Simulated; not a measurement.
# How diamond expands on heating

Diamond (C), cubic, space group Fd3̄m (No. 227); a = 3.572 Å. Computed with PBE phonons from the program in the quasi-harmonic approximation.

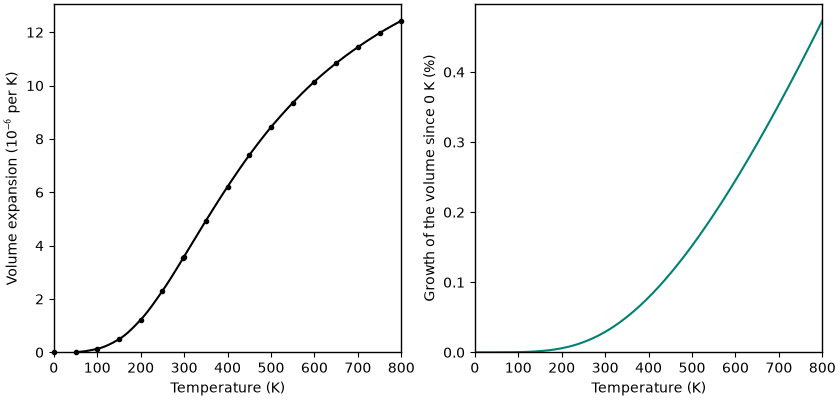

At 300 K the volume grows by 3.6 × 10⁻⁶ per kelvin, which is 1.2 × 10⁻⁶ for a length. From 0 to 800 K the volume grows by 0.47 % in all. The quasi-harmonic approximation behind this lets the phonons depend on the volume and on nothing else, which fails near melting.

Measured cost: 2.9 min on 8 threads of Arm Neoverse V2, shared host (DFPT phonons and thermal expansion, PBE, C, 2 atoms, k-mesh 12×12×12, cutoff 487.2 eV, q-mesh 6×6×6).
